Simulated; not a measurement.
# ZrHCl+ (quartet): correlated methods under varied settings

What do other methods and options give for ZrHCl+ (quartet) at this geometry, and how long do they take?

Program: an electronic-structure code, Gaussian basis. Level of theory: the settings change from run to run. These are calculated values, not measurements.

27 further runs of the same task are left out: 9 for a known fault of the program, 6 that didn't finish, 12 set aside as unsound or not needed.

## (1) What is computed

The geometry is a PBE0/def2-TZVP stationary point (not a proven minimum) of the parent state, kept for this charge and spin. No spin-orbit coupling is included. Elements past krypton take def2 core potentials.

3 atoms, charge 1, spin multiplicity 4.

Atoms are counted from 1 here; the program's logs count them from 0.

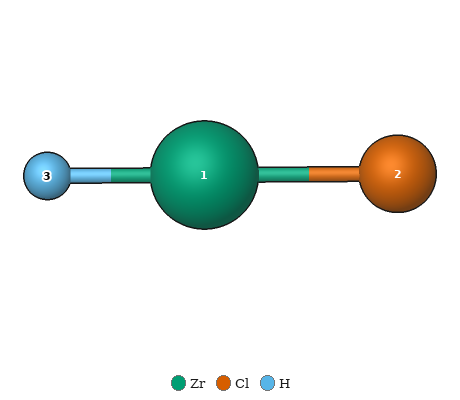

The geometry (zirconium teal, chlorine orange, hydrogen blue); atoms are numbered from 1 in the order of the file.

Geometry (Å):

```
Zr    0.0000    0.0000    0.1487
Cl    0.0000    0.0000   -2.2304
H     0.0000    0.0000    2.0816
```

## (2) MP2 on UHF/def2-SVP

in.yaml

```yaml
crystal:
  periodic: [false, false, false]
  atoms:
    - {symbol: Zr, position_ang: [0.000000, 0.000000, 0.148733]}
    - {symbol: Cl, position_ang: [0.000000, 0.000000, -2.230367]}
    - {symbol: H, position_ang: [0.000000, 0.000000, 2.081633]}
basis:
  gaussian: {orbitals: def2-SVP}
total_charge: 1
magnetization: {spin_polarized: true, initial_magnetization: 3}
correlation: {method: mp2, electrons: outside_noble_gas}
```

Launch:

```bash
$ dft run in.yaml --threads 1 --pin off --events-out ev --progress --plain --max-ram 2393MiB
```

Log, cut to the lines that bear on the results:

```text
Functional definition: HF
  name "HF"
  cite "Fock, Z. Phys. 61, 126 (1930) doi:10.1007/BF01340294"
  parent pbe
[...]
541 factors; integrals over basis functions are off by at most 1.4e-3 eV
[...]
mean field -13773.04211112 eV, -506.1499618804 hartree, gradient 3.0e-6 eV, S^2 3.757938; 28 other end points of the search recorded, 0 dependent functions left out
9 core orbitals not correlated: weight in the atoms' cores, before any rotation towards them, 0.994 or more for the frozen orbitals, at most 0.004 for the correlated occupied ones
reference -13773.04211112 eV, -506.1499618804 hartree; 7, 4 occupied and 38, 41 virtual orbitals, 541 factors
second order -4.51838582 eV of doubles, -0.00000000 eV of singles
Total energy: -13777.56049694 eV, -506.3160094967 hartree
```

It took 6 s on 1 thread of Arm Neoverse V2, shared host.

From the report: ⟨S²⟩ of the determinant 3.758 (pure quartet: 3.75).

## (3) CCSD(T) on UHF/def2-SVPD

in.yaml, as its differences from that of step 2:

```diff
@@ -7,5 +7,6 @@
 basis:
-  gaussian: {orbitals: def2-SVP}
+  gaussian: {orbitals: def2-SVPD, point_charges: [{charge: -0.50, position_ang: [4.123, -0.439, -0.220]}]}
 total_charge: 1
 magnetization: {spin_polarized: true, initial_magnetization: 3}
-correlation: {method: mp2, electrons: outside_noble_gas}
+correlation: {method: ccsd_t, electrons: outside_noble_gas}
+scf: {omitted_lower_state_checks: [cluster_reference]}
```

The command is unchanged.

Log, cut to the lines that bear on the results:

```text
Functional definition: HF
  name "HF"
  cite "Fock, Z. Phys. 61, 126 (1930) doi:10.1007/BF01340294"
  parent pbe
[...]
645 factors; integrals over basis functions are off by at most 1.3e-3 eV
[...]
mean field -13775.04328223 eV, -506.2235035624 hartree, gradient 2.1e-6 eV, S^2 3.756354; 23 other end points of the search recorded, 0 dependent functions left out
9 core orbitals not correlated: weight in the atoms' cores, before any rotation towards them, 0.994 or more for the frozen orbitals, at most 0.005 for the correlated occupied ones
reference -13775.04328223 eV, -506.2235035624 hartree; 7, 4 occupied and 53, 56 virtual orbitals, 645 factors
second order -4.78975544 eV of doubles, -0.00000000 eV of singles
cycle   1  -5.03635966 eV  change   -2.5e-1 eV  update   7.8e-2
[...]
cycle  31  -5.24390268 eV  change   -3.5e-6 eV  update   8.3e-6
perturbative correction -0.20240429 eV, -0.0074382203 hartree
Total energy: -13780.48958920 eV, -506.4236516519 hartree
Checks for a lower state left out: cluster_reference
```

It took 17 s on 1 thread of Arm Neoverse V2, shared host.

From the report: ⟨S²⟩ of the determinant 3.756 (pure quartet: 3.75); correlation -5.4463 eV; T1 0.043; largest double amplitude 0.04.

## (4) CISD/def2-SVP

in.yaml

```yaml
crystal:
  periodic: [false, false, false]
  atoms:
    - {symbol: Zr, position_ang: [0.000000, 0.000000, 0.148733]}
    - {symbol: Cl, position_ang: [0.000000, 0.000000, -2.230367]}
    - {symbol: H, position_ang: [0.000000, 0.000000, 2.081633]}
basis:
  gaussian: {orbitals: def2-SVP}
total_charge: 1
magnetization: {spin_polarized: false, initial_magnetization: 3}
correlation: {active_space: {ras: {orbitals: [4, 3, 38], electrons: 11, max_holes: 2, max_particles: 2}, fixed_orbitals: true}}
scf: {lower_state_search: off}
output: {forces: true}
```

Same command.

Log, cut to the lines that bear on the results:

```text
Functional definition: HF
  name "HF"
  cite "Fock, Z. Phys. 61, 126 (1930) doi:10.1007/BF01340294"
  parent pbe
[...]
541 factors; integrals over basis functions are off by at most 1.4e-3 eV
[...]
mean field -13772.93738619 eV, -506.1461133103 hartree, gradient 4.2e-7 eV, S^2 3.750000; 2 other end points of the search recorded, 0 dependent functions left out
reference -13772.93738619 eV, -506.1461133103 hartree; 16, 13 occupied and 38, 41 virtual orbitals, 541 factors
state -13777.65811929 eV, -506.3195970517 hartree
[...]
Total energy: -13777.65811929 eV, -506.3195970517 hartree
Atom 0 at     0.000000     0.000000     0.148733 Å, force     0.000000     0.000000    -3.698611 eV/Å
Atom 1 at     0.000000     0.000000    -2.230367 Å, force    -0.000000    -0.000000     1.512462 eV/Å
Atom 2 at     0.000000     0.000000     2.081633 Å, force     0.000000     0.000000     2.186150 eV/Å
Dipole moment:    -0.000000     0.000000     1.555202 e Å
Checks for a lower state left out: starts, cluster_reference, orbital_swaps, neighbouring_geometries, increment
```

It took 9.5 s on 1 thread of Arm Neoverse V2, shared host.

From the report: 79,733 determinants.

## (5) CCSD on ROHF/def2-SVP

in.yaml, as its differences from that of step 4:

```diff
@@ -10,4 +10,3 @@
 magnetization: {spin_polarized: false, initial_magnetization: 3}
-correlation: {active_space: {ras: {orbitals: [4, 3, 38], electrons: 11, max_holes: 2, max_particles: 2}, fixed_orbitals: true}}
-scf: {lower_state_search: off}
-output: {forces: true}
+correlation: {method: ccsd, electrons: outside_noble_gas, diis_vectors: 4}
+accuracy: high
```

Same command.

Log, cut to the lines that bear on the results:

```text
Functional definition: HF
  name "HF"
  cite "Fock, Z. Phys. 61, 126 (1930) doi:10.1007/BF01340294"
  parent pbe
[...]
1042 factors; integrals over basis functions are off by at most 4.1e-9 eV
[...]
mean field -13772.93743889 eV, -506.1461152471 hartree, gradient 3.9e-9 eV, S^2 3.750000; 37 other end points of the search recorded, 0 dependent functions left out
[...]
determinant -13772.93743889 eV, -506.1461152471 hartree, with singles and doubles -13777.92925614 eV, -506.3295611473 hartree
determinant -13772.86407723 eV, -506.1434192556 hartree, with singles and doubles -13777.71490822 eV, -506.3216840067 hartree
determinant -13772.82286672 eV, -506.1419047973 hartree, with singles and doubles -13777.70168695 eV, -506.3211981337 hartree
determinant -13772.72332295 eV, -506.1382466313 hartree, with singles and doubles -13777.63690230 eV, -506.3188173420 hartree
[...]
determinant -13772.86407723 eV, -506.1434192556 hartree, with singles and doubles -13777.72366315 eV, -506.3220057441 hartree
determinant -13772.82286672 eV, -506.1419047973 hartree, with singles and doubles -13777.71303533 eV, -506.3216151791 hartree
determinant -13772.72332295 eV, -506.1382466313 hartree, with singles and doubles -13777.67455262 eV, -506.3202009656 hartree
determinant -13772.40140075 eV, -506.1264162087 hartree, with singles and doubles -13777.49314749 eV, -506.3135344500 hartree
9 core orbitals not correlated: weight in the atoms' cores, before any rotation towards them, 0.994 or more for the frozen orbitals, at most 0.004 for the correlated occupied ones
reference -13772.93743889 eV, -506.1461152471 hartree; 7, 4 occupied and 38, 41 virtual orbitals, 1042 factors
second order -4.52209780 eV of doubles, -0.01165244 eV of singles
cycle   1  -4.99672224 eV  change   -1.8e-6 eV  update   2.0e-6
[...]
cycle  14  -4.99672050 eV  change   9.4e-11 eV  update   1.1e-9
Total energy: -13777.93415940 eV, -506.3297413387 hartree
```

It took 42 s on 1 thread of Arm Neoverse V2, shared host.

From the report: correlation -4.9967 eV; T1 0.035; largest double amplitude 0.02.

## (6) CCSD/def2-SVP

in.yaml, as its differences from that of step 5:

```diff
@@ -10,3 +10,5 @@
 magnetization: {spin_polarized: false, initial_magnetization: 3}
-correlation: {method: ccsd, electrons: outside_noble_gas, diis_vectors: 4}
+hamiltonian: {xc: {name: r2SCAN}, pseudopotentials: {relativity: scalar}}
+correlation: {method: ccsd, electrons: outside_noble_gas}
 accuracy: high
+scf: {lower_state_search: light}
```

Launched as before.

Log, cut to the lines that bear on the results:

```text
Functional definition: r2SCAN
  name "r2SCAN"
  cite "Furness, Kaplan, Ning, Perdew & Sun, J. Phys. Chem. Lett. 11, 8208 (2020) doi:10.1021/acs.jpclett.0c02405"
  cite "Furness, Kaplan, Ning, Perdew & Sun, J. Phys. Chem. Lett. 11, 9248 (2020) doi:10.1021/acs.jpclett.0c03077"
  parent r2scan
[...]
1042 factors; integrals over basis functions are off by at most 4.1e-9 eV
[...]
mean field -13838.31925939 eV, -508.5488528330 hartree, gradient 2.0e-8 eV, S^2 3.750000; 18 other end points of the search recorded, 0 dependent functions left out
[...]
9 core orbitals not correlated: weight in the atoms' cores, before any rotation towards them, 0.991 or more for the frozen orbitals, at most 0.007 for the correlated occupied ones
reference -13806.09918399 eV, -507.3647869014 hartree; 7, 4 occupied and 38, 41 virtual orbitals, 1042 factors
second order -5.25097413 eV of doubles, -0.56724408 eV of singles
cycle   1  -5.32136590 eV  change    4.5e-1 eV  update   1.6e-1
[...]
cycle  26  -5.70176223 eV  change   5.7e-10 eV  update  7.1e-10
Total energy: -13811.80094622 eV, -507.5743227986 hartree
Relativity: scalar
```

It took 3.4 min on 1 thread of Arm Neoverse V2, shared host; peak memory 0.44 GiB.

From the report: correlation -5.7018 eV; T1 0.034; largest double amplitude 0.03. The orbitals are Kohn-Sham ones, so correlation energy and T1 don't compare with those on Hartree-Fock orbitals.

## (7) The runs in one table

| level | correlated | functions | energy (eV) | time |
| --- | --- | --- | --- | --- |
| MP2 on UHF/def2-SVP | outside noble gas | 54 | -13777.5605 | 6 s |
| CCSD(T) on UHF/def2-SVPD (beside a point charge) | outside noble gas | 69 | -13780.4896 | 17 s |
| CISD/def2-SVP | outside noble gas | 54 | -13777.6581 | 9.5 s |
| CCSD on ROHF/def2-SVP | outside noble gas | 54 | -13777.9342 | 42 s |
| CCSD/def2-SVP (on r2SCAN orbitals, relativity set) | outside noble gas | 54 | -13811.8009 | 3.4 min |

## (8) Outcome

```
quantity                                                        value
    runs                                                            5
quickest                                     MP2 on UHF/def2-SVP, 6 s
 slowest  CCSD/def2-SVP (on r2SCAN orbitals, relativity set), 3.4 min
```

**Reading.** Total energies in different bases, with other cores or another treatment of relativity can't be set against each other. CCSD/def2-SVP (on r2SCAN orbitals, relativity set) took 33 times as long as MP2 on UHF/def2-SVP; the jobs differ in more than the method.
